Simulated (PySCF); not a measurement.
# Ways to converge the SCF of AlB (triplet), part 2 of 2

PySCF 2.14.0; each run moves one setting of the base script, with the edits that it forces.

**4. Convergence threshold 1e-11 hartree**

Run 2 changes convergence threshold: default → 1e-11 hartree.

File input.py:

```python
from pyscf import gto, dft
from pyscf.geomopt.geometric_solver import optimize

mol = gto.M(
    atom='Al 0 0 0; B 0 0 2.01',
    basis='lanl2dz',
    ecp={'Al': 'lanl2dz'},
    charge=0,
    spin=2,
    symmetry=True,
    verbose=4,
)
mf = dft.ROKS(mol, xc='wb97x')
mf.conv_tol = 1e-11
mf.kernel()
g = mf.nuc_grad_method()
g.grid_response = True
mol_eq = optimize(g.as_scanner(), maxsteps=30)
print('optimised geometry (angstrom)')
print(mol_eq.tostring('raw'))
print('orbital energies (hartree):', mf.mo_energy[..., max(0, mol.nelec[1]-3):mol.nelec[0]+3].round(4))
```

On the command line:

```bash
$ OMP_NUM_THREADS=1 python input.py
```

The program printed:

```text
[lines on the frontier levels of each cycle are left out]
[... 28 set-up lines left out, the same as in an earlier log ...]
******** <class 'pyscf.dft.rks_symm.SymAdaptedROKS'> ********
method = SymAdaptedROKS
[... 7 set-up lines left out, the same as in an earlier log ...]
SCF conv_tol = 1e-11
[... 20 set-up lines left out, the same as in an earlier log ...]
Set gradient conv threshold to 3.16228e-06
[... 1 set-up line left out, the same as in an earlier log ...]
init E= -25.9383490851616
cycle= 1 E= -26.5631557984011  delta_E= -0.625  |g|= 0.207  |ddm|= 1.54
cycle= 2 E= -26.5546071783949  delta_E= 0.00855  |g|= 0.262  |ddm|= 0.665
cycle= 3 E= -26.614379156742  delta_E= -0.0598  |g|= 0.0279  |ddm|= 0.36
cycle= 4 E= -26.6155443503497  delta_E= -0.00117  |g|= 0.019  |ddm|= 0.0608
cycle= 5 E= -26.616138038446  delta_E= -0.000594  |g|= 0.0127  |ddm|= 0.0439
cycle= 6 E= -26.6164927974883  delta_E= -0.000355  |g|= 0.00076  |ddm|= 0.0628
cycle= 7 E= -26.6164934155883  delta_E= -6.18e-07  |g|= 0.000144  |ddm|= 0.0027
cycle= 8 E= -26.6164935254146  delta_E= -1.1e-07  |g|= 2.36e-05  |ddm|= 0.00139
cycle= 9 E= -26.6164935282067  delta_E= -2.79e-09  |g|= 5.31e-06  |ddm|= 0.000217
cycle= 10 E= -26.6164935282622  delta_E= -5.55e-11  |g|= 7.98e-07  |ddm|= 3.16e-05
cycle= 11 E= -26.6164935282628  delta_E= -6.32e-13  |g|= 2.13e-07  |ddm|= 3.39e-06
Extra cycle  E= -26.6164935282629  delta_E= -7.11e-15  |g|= 1.92e-07  |ddm|= 5.14e-07
converged SCF energy = -26.6164935282629
Create scanner for <class 'pyscf.grad.roks.Gradients'>
Create scanner for <class 'pyscf.dft.rks_symm.SymAdaptedROKS'>
input.py

Current date and time:

#|     Arguments passed to driver run_optimizer():      |#
logIni                    <dir>
maxiter                   30
----------------------------------------------------------
Custom engine selected.
Bonds will be generated from interatomic distances less than 1.20 times sum of covalent radii
6 internal coordinates being used (instead of 6 Cartesians)
Internal coordinate system (atoms numbered from 1):
Distance 1-2
Translation-X 1-2
Translation-Y 1-2
Translation-Z 1-2
Rotation-A 1-2
Rotation-B 1-2
Rotation-C 1-2
> ===== Optimization Info: ====
> Job type: Energy minimization
> Maximum number of optimization cycles: 30
> Initial / maximum trust radius (Angstrom): 0.100 / 0.300
> Convergence Criteria:
> Will converge when all 5 criteria are reached:
>  |Delta-E| < 1.00e-06
>  RMS-Grad  < 3.00e-04
>  Max-Grad  < 4.50e-04
>  RMS-Disp  < 1.20e-03
>  Max-Disp  < 1.80e-03
> === End Optimization Info ===

Geometry optimization cycle 1
Cartesian coordinates (Angstrom)
 Atom        New coordinates             dX        dY        dZ
  Al   0.000000   0.000000   0.000000    0.000000  0.000000  0.000000
   B   0.000000   0.000000   2.010000    0.000000  0.000000  0.000000

WARN: Mole.unit (angstrom) is changed to Bohr

New geometry
   1 Al     0.000000000000   0.000000000000   0.000000000000 AA    0.000000000000   0.000000000000   0.000000000000 Bohr
   2 B      0.000000000000   0.000000000000   2.010000000000 AA    0.000000000000   0.000000000000   3.798349510376 Bohr

******** <class 'pyscf.scf.hf.SymAdaptedROKS_Scanner'> ********
method = SymAdaptedROKS_Scanner
initial guess = minao
damping factor = 0
level_shift factor = 0
DIIS = <class 'pyscf.scf.diis.CDIIS'>
diis_start_cycle = 1
diis_space = 8
diis_damp = 0
SCF conv_tol = 1e-11
SCF conv_tol_grad = None
SCF max_cycles = 50
direct_scf = True
direct_scf_tol = 1e-13
num. doubly occ = 3  num. singly occ = 2
XC library pyscf.dft.libxc version 7.0.0
    S. Lehtola, C. Steigemann, M. J.T. Oliveira, and M. A.L. Marques.,  SoftwareX 7, 1–5 (2018)
XC functionals = wb97x
    J.-D. Chai and M. Head-Gordon.,  J. Chem. Phys. 128, 084106 (2008)
radial grids:
    Treutler-Ahlrichs [JCP 102, 346 (1995); DOI:10.1063/1.469408] (M4) radial grids

becke partition: Becke, JCP 88, 2547 (1988); DOI:10.1063/1.454033
pruning grids: <function nwchem_prune>
grids dens level: 3
symmetrized grids: True
atomic radii adjust function: <function treutler_atomic_radii_adjust>
small_rho_cutoff = 0
Freeze 0 electrons in irreps []
    8 free electrons in irreps A1 E1x E1y
Set gradient conv threshold to 3.16228e-06
tot grids = 33232
init E= -26.6164935282629
cycle= 1 E= -26.6164935282628  delta_E= 2.84e-14  |g|= 2.56e-07  |ddm|= 6.21e-07
Extra cycle  E= -26.6164935282628  delta_E=    0  |g|= 2.96e-07  |ddm|= 7.34e-07
converged SCF energy = -26.6164935282628

******** <class 'pyscf.grad.rhf.Gradients_Scanner'> for <class 'pyscf.scf.hf.SymAdaptedROKS_Scanner'> ********
unit = Eh/Bohr
grid_response = True
--------------- SymAdaptedROKS_Scanner gradients ---------------
         x                y                z
0 Al     0.0000000000     0.0000000000     0.0217869786
1 B     0.0000000000     0.0000000000    -0.0217869786
----------------------------------------------
cycle 1: E = -26.6164935283  dE = -26.6165  norm(grad) = 0.0308114
Step    0 : Gradient = 2.179e-02/2.179e-02 (rms/max) Energy = -26.6164935283
Hessian Eigenvalues: 5.00000e-02 5.00000e-02 5.00000e-02 ... 5.00000e-02 5.00000e-02 1.47005e-01

Geometry optimization cycle 2
Cartesian coordinates (Angstrom)
 Atom        New coordinates             dX        dY        dZ
  Al   0.000000   0.000000  -0.039214    0.000000  0.000000 -0.039214
   B   0.000000   0.000000   2.049214    0.000000  0.000000  0.039214
New geometry
   1 Al     0.000000000000   0.000000000000  -0.039213525082 AA    0.000000000000   0.000000000000  -0.074102822783 Bohr
   2 B      0.000000000000   0.000000000000   2.049213525082 AA    0.000000000000   0.000000000000   3.872452333159 Bohr

******** <class 'pyscf.scf.hf.SymAdaptedROKS_Scanner'> ********
method = SymAdaptedROKS_Scanner
initial guess = minao
damping factor = 0
level_shift factor = 0
DIIS = <class 'pyscf.scf.diis.CDIIS'>
diis_start_cycle = 1
diis_space = 8
diis_damp = 0
SCF conv_tol = 1e-11
SCF conv_tol_grad = None
SCF max_cycles = 50
direct_scf = True
direct_scf_tol = 1e-13
num. doubly occ = 3  num. singly occ = 2
XC library pyscf.dft.libxc version 7.0.0
    S. Lehtola, C. Steigemann, M. J.T. Oliveira, and M. A.L. Marques.,  SoftwareX 7, 1–5 (2018)
XC functionals = wb97x
    J.-D. Chai and M. Head-Gordon.,  J. Chem. Phys. 128, 084106 (2008)
radial grids:
    Treutler-Ahlrichs [JCP 102, 346 (1995); DOI:10.1063/1.469408] (M4) radial grids

becke partition: Becke, JCP 88, 2547 (1988); DOI:10.1063/1.454033
pruning grids: <function nwchem_prune>
grids dens level: 3
symmetrized grids: True
atomic radii adjust function: <function treutler_atomic_radii_adjust>
small_rho_cutoff = 0
Freeze 0 electrons in irreps []
    8 free electrons in irreps A1 E1x E1y
Set gradient conv threshold to 3.16228e-06
tot grids = 33232
init E= -26.6035275083915
cycle= 1 E= -26.618341340979  delta_E= -0.0148  |g|= 0.00655  |ddm|= 0.0451
cycle= 2 E= -26.6183766203438  delta_E= -3.53e-05  |g|= 0.00156  |ddm|= 0.00839
cycle= 3 E= -26.6183792533826  delta_E= -2.63e-06  |g|= 0.000762  |ddm|= 0.00392
cycle= 4 E= -26.6183796340177  delta_E= -3.81e-07  |g|= 0.000498  |ddm|= 0.0019
cycle= 5 E= -26.6183799336411  delta_E= -3e-07  |g|= 0.00016  |ddm|= 0.00123
cycle= 6 E= -26.6183799739857  delta_E= -4.03e-08  |g|= 6.6e-05  |ddm|= 0.000481
cycle= 7 E= -26.6183799844734  delta_E= -1.05e-08  |g|= 2.39e-05  |ddm|= 0.000283
cycle= 8 E= -26.6183799853047  delta_E= -8.31e-10  |g|= 8.37e-07  |ddm|= 9.18e-05
cycle= 9 E= -26.6183799853054  delta_E= -7.6e-13  |g|= 5.91e-08  |ddm|= 3.78e-06
Extra cycle  E= -26.6183799853054  delta_E= -3.55e-15  |g|= 2.1e-08  |ddm|= 1.67e-07
converged SCF energy = -26.6183799853054

******** <class 'pyscf.grad.rhf.Gradients_Scanner'> for <class 'pyscf.scf.hf.SymAdaptedROKS_Scanner'> ********
unit = Eh/Bohr
grid_response = True
--------------- SymAdaptedROKS_Scanner gradients ---------------
         x                y                z
0 Al     0.0000000000     0.0000000000     0.0045779980
1 B     0.0000000000     0.0000000000    -0.0045779980
----------------------------------------------
cycle 2: E = -26.6183799853  dE = -0.00188646  norm(grad) = 0.00647427
Step    1 : Displace = 3.921e-02/3.921e-02 (rms/max) Trust = 1.000e-01 (=) Grad = 4.578e-03/4.578e-03 (rms/max) E (change) = -26.6183799853 (-1.886e-03) Quality = 1.168
Hessian Eigenvalues: 5.00000e-02 5.00000e-02 5.00000e-02 ... 5.00000e-02 5.00000e-02 1.16116e-01

Geometry optimization cycle 3
Cartesian coordinates (Angstrom)
 Atom        New coordinates             dX        dY        dZ
  Al   0.000000   0.000000  -0.049645    0.000000  0.000000 -0.010432
   B   0.000000   0.000000   2.059645    0.000000  0.000000  0.010432
New geometry
   1 Al     0.000000000000   0.000000000000  -0.049645255069 AA    0.000000000000   0.000000000000  -0.093815935464 Bohr
   2 B      0.000000000000   0.000000000000   2.059645255069 AA    0.000000000000   0.000000000000   3.892165445840 Bohr

******** <class 'pyscf.scf.hf.SymAdaptedROKS_Scanner'> ********
method = SymAdaptedROKS_Scanner
initial guess = minao
damping factor = 0
level_shift factor = 0
DIIS = <class 'pyscf.scf.diis.CDIIS'>
diis_start_cycle = 1
diis_space = 8
diis_damp = 0
SCF conv_tol = 1e-11
SCF conv_tol_grad = None
SCF max_cycles = 50
direct_scf = True
direct_scf_tol = 1e-13
num. doubly occ = 3  num. singly occ = 2
XC library pyscf.dft.libxc version 7.0.0
    S. Lehtola, C. Steigemann, M. J.T. Oliveira, and M. A.L. Marques.,  SoftwareX 7, 1–5 (2018)
XC functionals = wb97x
    J.-D. Chai and M. Head-Gordon.,  J. Chem. Phys. 128, 084106 (2008)
radial grids:
    Treutler-Ahlrichs [JCP 102, 346 (1995); DOI:10.1063/1.469408] (M4) radial grids

becke partition: Becke, JCP 88, 2547 (1988); DOI:10.1063/1.454033
pruning grids: <function nwchem_prune>
grids dens level: 3
symmetrized grids: True
atomic radii adjust function: <function treutler_atomic_radii_adjust>
small_rho_cutoff = 0
Freeze 0 electrons in irreps []
    8 free electrons in irreps A1 E1x E1y
Set gradient conv threshold to 3.16228e-06
tot grids = 33232
init E= -26.6147188084462
cycle= 1 E= -26.6184827920328  delta_E= -0.00376  |g|= 0.00169  |ddm|= 0.0117
cycle= 2 E= -26.6184851352534  delta_E= -2.34e-06  |g|= 0.000505  |ddm|= 0.00226
cycle= 3 E= -26.6184852630242  delta_E= -1.28e-07  |g|= 0.000441  |ddm|= 0.00138
cycle= 4 E= -26.6184854190292  delta_E= -1.56e-07  |g|= 9.28e-05  |ddm|= 0.000683
cycle= 5 E= -26.618485434197  delta_E= -1.52e-08  |g|= 3.45e-05  |ddm|= 0.000358
cycle= 6 E= -26.6184854363208  delta_E= -2.12e-09  |g|= 1.6e-05  |ddm|= 0.000116
cycle= 7 E= -26.6184854369102  delta_E= -5.89e-10  |g|= 6.16e-06  |ddm|= 6.53e-05
cycle= 8 E= -26.6184854369661  delta_E= -5.59e-11  |g|= 2.33e-07  |ddm|= 2.35e-05
cycle= 9 E= -26.6184854369662  delta_E= -8.17e-14  |g|= 1.55e-08  |ddm|= 1.05e-06
Extra cycle  E= -26.6184854369662  delta_E= -3.55e-15  |g|= 5.69e-09  |ddm|= 4.56e-08
converged SCF energy = -26.6184854369662

******** <class 'pyscf.grad.rhf.Gradients_Scanner'> for <class 'pyscf.scf.hf.SymAdaptedROKS_Scanner'> ********
unit = Eh/Bohr
grid_response = True
--------------- SymAdaptedROKS_Scanner gradients ---------------
         x                y                z
0 Al     0.0000000000     0.0000000000     0.0008365669
1 B     0.0000000000     0.0000000000    -0.0008365669
----------------------------------------------
cycle 3: E = -26.618485437  dE = -0.000105452  norm(grad) = 0.00118308
Step    2 : Displace = 1.043e-02/1.043e-02 (rms/max) Trust = 1.414e-01 (+) Grad = 8.366e-04/8.366e-04 (rms/max) E (change) = -26.6184854370 (-1.055e-04) Quality = 1.168
Hessian Eigenvalues: 5.00000e-02 5.00000e-02 5.00000e-02 ... 5.00000e-02 5.00000e-02 9.48970e-02

Geometry optimization cycle 4
Cartesian coordinates (Angstrom)
 Atom        New coordinates             dX        dY        dZ
  Al   0.000000   0.000000  -0.051978    0.000000  0.000000 -0.002332
   B   0.000000   0.000000   2.061978    0.000000  0.000000  0.002332
New geometry
   1 Al     0.000000000000   0.000000000000  -0.051977742116 AA    0.000000000000   0.000000000000  -0.098223697172 Bohr
   2 B      0.000000000000   0.000000000000   2.061977742116 AA    0.000000000000   0.000000000000   3.896573207548 Bohr

******** <class 'pyscf.scf.hf.SymAdaptedROKS_Scanner'> ********
method = SymAdaptedROKS_Scanner
initial guess = minao
damping factor = 0
level_shift factor = 0
DIIS = <class 'pyscf.scf.diis.CDIIS'>
diis_start_cycle = 1
diis_space = 8
diis_damp = 0
SCF conv_tol = 1e-11
SCF conv_tol_grad = None
SCF max_cycles = 50
direct_scf = True
direct_scf_tol = 1e-13
num. doubly occ = 3  num. singly occ = 2
XC library pyscf.dft.libxc version 7.0.0
    S. Lehtola, C. Steigemann, M. J.T. Oliveira, and M. A.L. Marques.,  SoftwareX 7, 1–5 (2018)
XC functionals = wb97x
    J.-D. Chai and M. Head-Gordon.,  J. Chem. Phys. 128, 084106 (2008)
radial grids:
    Treutler-Ahlrichs [JCP 102, 346 (1995); DOI:10.1063/1.469408] (M4) radial grids

becke partition: Becke, JCP 88, 2547 (1988); DOI:10.1063/1.454033
pruning grids: <function nwchem_prune>
grids dens level: 3
symmetrized grids: True
atomic radii adjust function: <function treutler_atomic_radii_adjust>
small_rho_cutoff = 0
Freeze 0 electrons in irreps []
    8 free electrons in irreps A1 E1x E1y
Set gradient conv threshold to 3.16228e-06
tot grids = 33232
init E= -26.6176566908426
cycle= 1 E= -26.6184891084481  delta_E= -0.000832  |g|= 0.000376  |ddm|= 0.00261
cycle= 2 E= -26.6184892234685  delta_E= -1.15e-07  |g|= 0.00012  |ddm|= 0.000513
cycle= 3 E= -26.6184892294846  delta_E= -6.02e-09  |g|= 0.000108  |ddm|= 0.000329
cycle= 4 E= -26.6184892390654  delta_E= -9.58e-09  |g|= 1.94e-05  |ddm|= 0.000163
cycle= 5 E= -26.618489239757  delta_E= -6.92e-10  |g|= 7.36e-06  |ddm|= 7.84e-05
cycle= 6 E= -26.6184892398544  delta_E= -9.75e-11  |g|= 3.46e-06  |ddm|= 2.5e-05
cycle= 7 E= -26.6184892398818  delta_E= -2.74e-11  |g|= 1.36e-06  |ddm|= 1.4e-05
cycle= 8 E= -26.6184892398845  delta_E= -2.74e-12  |g|= 5.3e-08  |ddm|= 5.18e-06
Extra cycle  E= -26.6184892398845  delta_E= -2.13e-14  |g|= 1.97e-08  |ddm|= 1.59e-07
converged SCF energy = -26.6184892398845

******** <class 'pyscf.grad.rhf.Gradients_Scanner'> for <class 'pyscf.scf.hf.SymAdaptedROKS_Scanner'> ********
unit = Eh/Bohr
grid_response = True
--------------- SymAdaptedROKS_Scanner gradients ---------------
         x                y                z
0 Al     0.0000000000     0.0000000000     0.0000419560
1 B     0.0000000000     0.0000000000    -0.0000419560
----------------------------------------------
cycle 4: E = -26.6184892399  dE = -3.80292e-06  norm(grad) = 5.93348e-05
Step    3 : Displace = 2.332e-03/2.332e-03 (rms/max) Trust = 2.000e-01 (+) Grad = 4.196e-05/4.196e-05 (rms/max) E (change) = -26.6184892399 (-3.803e-06) Quality = 1.031
Hessian Eigenvalues: 5.00000e-02 5.00000e-02 5.00000e-02 ... 5.00000e-02 5.00000e-02 9.01377e-02

Geometry optimization cycle 5
Cartesian coordinates (Angstrom)
 Atom        New coordinates             dX        dY        dZ
  Al   0.000000   0.000000  -0.052101    0.000000  0.000000 -0.000123
   B   0.000000   0.000000   2.062101    0.000000  0.000000  0.000123
New geometry
   1 Al     0.000000000000   0.000000000000  -0.052100899155 AA    0.000000000000   0.000000000000  -0.098456430247 Bohr
   2 B      0.000000000000   0.000000000000   2.062100899156 AA    0.000000000000   0.000000000000   3.896805940623 Bohr

******** <class 'pyscf.scf.hf.SymAdaptedROKS_Scanner'> ********
method = SymAdaptedROKS_Scanner
initial guess = minao
damping factor = 0
level_shift factor = 0
DIIS = <class 'pyscf.scf.diis.CDIIS'>
diis_start_cycle = 1
diis_space = 8
diis_damp = 0
SCF conv_tol = 1e-11
SCF conv_tol_grad = None
SCF max_cycles = 50
direct_scf = True
direct_scf_tol = 1e-13
num. doubly occ = 3  num. singly occ = 2
XC library pyscf.dft.libxc version 7.0.0
    S. Lehtola, C. Steigemann, M. J.T. Oliveira, and M. A.L. Marques.,  SoftwareX 7, 1–5 (2018)
XC functionals = wb97x
    J.-D. Chai and M. Head-Gordon.,  J. Chem. Phys. 128, 084106 (2008)
radial grids:
    Treutler-Ahlrichs [JCP 102, 346 (1995); DOI:10.1063/1.469408] (M4) radial grids

becke partition: Becke, JCP 88, 2547 (1988); DOI:10.1063/1.454033
pruning grids: <function nwchem_prune>
grids dens level: 3
symmetrized grids: True
atomic radii adjust function: <function treutler_atomic_radii_adjust>
small_rho_cutoff = 0
Freeze 0 electrons in irreps []
    8 free electrons in irreps A1 E1x E1y
Set gradient conv threshold to 3.16228e-06
tot grids = 33232
init E= -26.6184453784677
cycle= 1 E= -26.6184892463709  delta_E= -4.39e-05  |g|= 1.98e-05  |ddm|= 0.000138
cycle= 2 E= -26.6184892466903  delta_E= -3.19e-10  |g|= 6.45e-06  |ddm|= 2.72e-05
cycle= 3 E= -26.618489246707  delta_E= -1.67e-11  |g|= 5.85e-06  |ddm|= 1.76e-05
cycle= 4 E= -26.6184892467349  delta_E= -2.79e-11  |g|= 1.01e-06  |ddm|= 8.74e-06
cycle= 5 E= -26.6184892467368  delta_E= -1.92e-12  |g|= 3.86e-07  |ddm|= 4.12e-06
Extra cycle  E= -26.6184892467369  delta_E= -1.42e-13  |g|= 2.33e-07  |ddm|= 1.03e-06
converged SCF energy = -26.6184892467369

******** <class 'pyscf.grad.rhf.Gradients_Scanner'> for <class 'pyscf.scf.hf.SymAdaptedROKS_Scanner'> ********
unit = Eh/Bohr
grid_response = True
--------------- SymAdaptedROKS_Scanner gradients ---------------
         x                y                z
0 Al     0.0000000000     0.0000000000     0.0000004331
1 B     0.0000000000     0.0000000000    -0.0000004331
----------------------------------------------
cycle 5: E = -26.6184892467  dE = -6.8524e-09  norm(grad) = 6.12502e-07
Step    4 : Displace = 1.232e-04/1.232e-04 (rms/max) Trust = 2.828e-01 (+) Grad = 4.331e-07/4.331e-07 (rms/max) E (change) = -26.6184892467 (-6.852e-09) Quality = 0.702
Hessian Eigenvalues: 5.00000e-02 5.00000e-02 5.00000e-02 ... 5.00000e-02 5.00000e-02 9.01377e-02
Converged! =D

    #| If this code has benefited your research, please support us by citing: |#
    #| Wang, L.-P.; Song, C.C. (2016) "Geometry optimization made simple with |#
    #| translation and rotation coordinates", J. Chem, Phys. 144, 214108.     |#
    #|                                     |#
optimised geometry (angstrom)
Al          0.00000000        0.00000000       -0.05210090
B           0.00000000        0.00000000        2.06210090
orbital energies (hartree): [-6.9092 -0.5662 -0.341  -0.1502 -0.1502 -0.0457  0.0444  0.0444]
```

Run time: 3.7 s. Hardware: 1 thread of AMD EPYC 9R45, shared host.

Outcome: at the starting geometry E(SCF) = -26.616494 Eh (no change), 11 cycles, optimised bond 2.114 Å in 5 steps; the optimisation lowers the energy by 0.054 eV.

The steps of the relaxation:

```csv
step,energy from step 1 (hartree)
1,0.000000
2,-0.001886
3,-0.001992
4,-0.001996
5,-0.001996
```

The bond:

```csv
bond,before (Å),after (Å),change (Å)
Al1–B2,2.010,2.114,+0.104
```

**5. Side by side**

The summary covers parts 1 to 2.

```csv
run,E(SCF) (hartree),from base (eV),cycles,after the SCF
base,-26.616494,0,10,"bond 2.114 Å, -0.054 eV"
second-order solver on,-26.616494,0.0000,3 macro,"bond 2.114 Å, -0.054 eV"
convergence threshold 1e-11 hartree,-26.616494,0.0000,11,"bond 2.114 Å, -0.054 eV"
```

SCF columns refer to the geometry typed in the script.

Wall time on 1 thread of AMD EPYC 9R45, shared host, start-up included: base 3.4 s; second-order solver on 4.2 s; convergence threshold 1e-11 hartree 3.7 s.

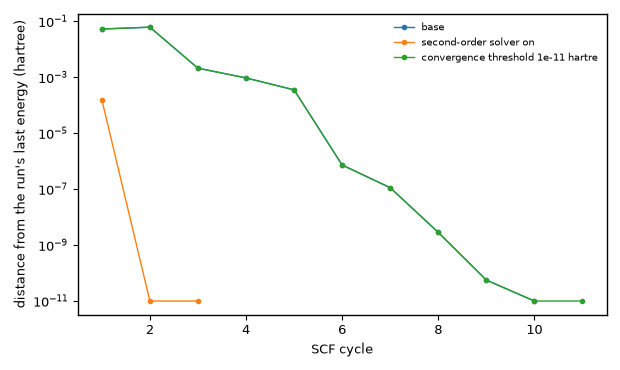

Convergence of the SCF energy, run by run.

**Reading.** No change of the SCF energy comes from second-order solver on or convergence threshold 1e-11 hartree.
